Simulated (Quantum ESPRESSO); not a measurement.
# NaFeAs: two couplings from three orders, and a test

Aim: get Heisenberg couplings of NaFeAs from the energies of collinear orders, with pencil and paper, and test them on an order left out of the fit.

Main program and level: Quantum ESPRESSO 7.5; PBE; plane waves with GBRV 1.5 PBE potentials, no spin-orbit coupling.

## 1. The starting structure

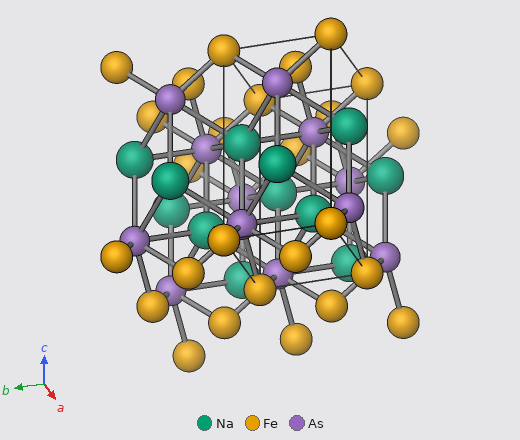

The cell as given, from a free direction (sodium teal, iron orange, arsenic purple). 2×2×1 cells are drawn. Some periodic images of atoms are drawn too.

The cell comes from Materials Project 2023-11-01, a database of computed structures, and need not be the stable phase.

## 2. The parallel order

All energies count from this run.

Contents of pw.in:

```
&CONTROL
  calculation = 'scf'
  prefix = 'pwscf'
  outdir = './tmp'
  pseudo_dir = './pseudo'
  disk_io = 'nowf'
/
&SYSTEM
  ibrav = 0
  celldm(1) = 8
  nat = 6
  ntyp = 3
  ecutwfc = 40
  ecutrho = 280
  nbnd = 43
  occupations = 'smearing'
  smearing = 'fd'
  degauss = 0.00367493
  nspin = 2
  starting_magnetization(1) = 0
  starting_magnetization(2) = 0.175
  starting_magnetization(3) = 0
/
&ELECTRONS
  conv_thr = 1.2d-08
  electron_maxstep = 150
  mixing_beta = 0.3
/
ATOMIC_SPECIES
Na     22.9898 na_pbe_v1.5.uspp.F.UPF
Fe     55.8450 fe_pbe_v1.5.uspp.F.UPF
As     74.9216 as_pbe_v1.uspp.F.UPF
CELL_PARAMETERS alat
   0.9157536549487    0.0000000000000    0.0000000000000
   0.0000000000000    0.9157536549487    0.0000000000000
   0.0000000000000    0.0000000000000    1.7296111017104
ATOMIC_POSITIONS crystal
Na      0.0000000000    0.5000000000    0.3571843000
Na      0.5000000000    0.0000000000    0.6428157000
Fe      0.0000000000    0.0000000000    0.0000000000
Fe      0.5000000000    0.5000000000    0.0000000000
As      0.5000000000    0.0000000000    0.2137191700
As      0.0000000000    0.5000000000    0.7862808300
K_POINTS automatic
8 8 4 0 0 0
```

Run with:

```
$ OMP_NUM_THREADS=1 mpirun -n 4 pw.x -nk 4 -in pw.in > pw.out
```

The program printed:

```text
Program PWSCF v.7.5 starts
     [... lines left out ...]
     number of atoms/cell      =            6
     [... lines left out ...]
     number of electrons       =        60.00
     number of Kohn-Sham states=           43
     kinetic-energy cutoff     =      40.0000  Ry
     charge density cutoff     =     280.0000  Ry
     scf convergence threshold =      1.2E-08
     [... lines left out ...]
     16 Sym. Ops., with inversion, found ( 8 have fractional translation)
     [... lines left out ...]
     number of k points=    45  Fermi-Dirac smearing, width (Ry)=  0.0037
     [... lines left out ...]
     iteration # 16     ecut=    40.00 Ry     beta= 0.30
     [... lines left out ...]
     Magnetic moment per site  (integrated on atomic sphere of radius R)
     atom   1 (R=0.286)  charge=  8.2777  magn=  0.0092
     atom   2 (R=0.286)  charge=  8.2777  magn=  0.0092
     atom   3 (R=0.243)  charge= 14.3462  magn=  2.4626
     atom   4 (R=0.243)  charge= 14.3462  magn=  2.4626
     atom   5 (R=0.243)  charge=  2.8171  magn= -0.0540
     atom   6 (R=0.243)  charge=  2.8171  magn= -0.0540
     [... lines left out ...]
     the Fermi energy is     8.0470 ev
!    total energy              =    -772.03490143 Ry
     estimated scf accuracy    <       0.00000001 Ry
     smearing contrib. (-TS)   =      -0.00195940 Ry
     [... lines left out ...]
     total magnetization       =     4.96 Bohr mag/cell
     absolute magnetization    =     5.42 Bohr mag/cell
     convergence has been achieved in  16 iterations
   JOB DONE.
```

Elapsed: 32 s, on 4 MPI ranks of AMD EPYC 9R45, shared host; peak memory 0.81 GiB; 2.1 min of CPU time.

Spin moment in the atom's sphere by atom:

| atom | spin moment in the atom's sphere (μB) |
| --- | --- |
| Na1 | 0.01 |
| Na2 | 0.01 |
| Fe3 | 2.46 |
| Fe4 | 2.46 |
| As5 | -0.05 |
| As6 | -0.05 |

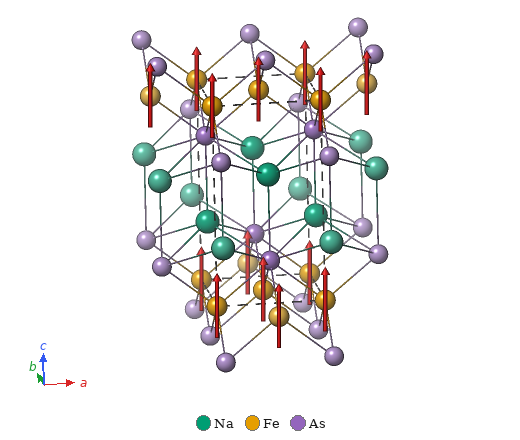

Spin moment in the atom's sphere as arrows, the longest 2.46 μB. Up and down stand for the sign. Arrows give size and sign along the axis of quantisation, drawn up and down the page. Some periodic images of atoms are drawn too.

This step gave:

```yaml
smearing_term_ts: 0.02666 eV
magnetization: 4.961 μB
absolute_magnetization: 5.417 μB
final_state: ferromagnetic
```

## 3. The orders used for the fit

The other orders were run with the same settings, on meshes that hold the same points. Free energies are divided by the number of Fe atoms; q is in fractions of the reciprocal vectors of the first run's cell.

| order | atoms | mesh | free energy (eV) | eV per Fe | largest moment (μB) |
| --- | --- | --- | --- | --- | --- |
| F ++ | 6 | 8×8×4 | -10504.0699 | -5252.0350 | 2.46 |
| AF +- | 6 | 8×8×4 | -10504.1382 | -5252.0691 | 2.32 |
| AF q=(1/2,1/2,0) +-+- | 12 | 4×8×4 | -21008.4886 | -5252.1222 | 2.42 |

## 4. Counting neighbours

With E = −Σ J e_i·e_j over ordered pairs of unit vectors, turning a neighbour from parallel to opposed costs 2J a Fe atom. So an order lies 2 Σ n J over the parallel one, n being the opposed neighbours in each shell.

| shell | distance (Å) | neighbours | opposed in AF +- | opposed in AF q=(1/2,1/2,0) +-+- | opposed in AF q=(0,1/2,0) +-+- |
| --- | --- | --- | --- | --- | --- |
| J1 | 2.74 | 4 | 4 | 2 | 2 |
| J2 | 3.88 | 4 | 0 | 4 | 2 |
| J3 | 5.48 | 4 | 0 | 0 | 4 |

Only J1 and J2 are kept.

## 5. Solving

```
2 × 4 × J1 = -34.1 meV    (AF +-)
2 × 2 × J1 + 2 × 4 × J2 = -87.2 meV    (AF q=(1/2,1/2,0) +-+-)
J1 = -4.26 meV
J2 = -8.77 meV
```

## 6. The test

The couplings now give the orders that were left out:

```
2 × 2 × (-4.26) + 2 × 2 × (-8.77) = -52.1 meV    (AF q=(0,1/2,0) +-+-)
```

The runs themselves:

| order | atoms | mesh | free energy (eV) | eV per Fe | largest moment (μB) | over the parallel order (meV) | foretold (meV) |
| --- | --- | --- | --- | --- | --- | --- | --- |
| AF q=(0,1/2,0) +-+- | 12 | 8×4×4 | -21008.4819 | -5252.1205 | 2.44 | -85.5 | -52.1 |

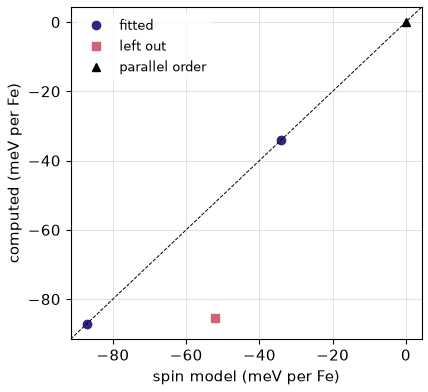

Computed energies of the orders against the model; the dashed line marks agreement.

## 7. Outcome

```json
{
  "J1 (Fe–Fe at 2.74 Å)": "-4.26 meV",
  "J2 (Fe–Fe at 3.88 Å)": "-8.77 meV",
  "largest miss on the orders left out": "33 meV"
}
```

In words: The model misses the order left out by 33 meV, 38 % of the largest energy difference, so it fails: these couplings alone don't describe the crystal. The largest moment changes by 5.8 % between the orders. Shells that were dropped are folded into the couplings or show in the miss.

[Logs and program files are shortened in this print: banners, set-up blocks, solver, clock and traceback lines can be left out without a mark of their own.]

[Logs are printed without paths, hosts, clocks, repeated set-up lines and the standing remarks that a program may print on its own settings, such as how far it seeks lower states.]

[Hosts, paths, dates, database ids (printed as entryN), source tags and the programs' standing remarks are cut or masked in the printed files.]

[Where a cell is said to come from a database of computed structures, the database is the Materials Project.]
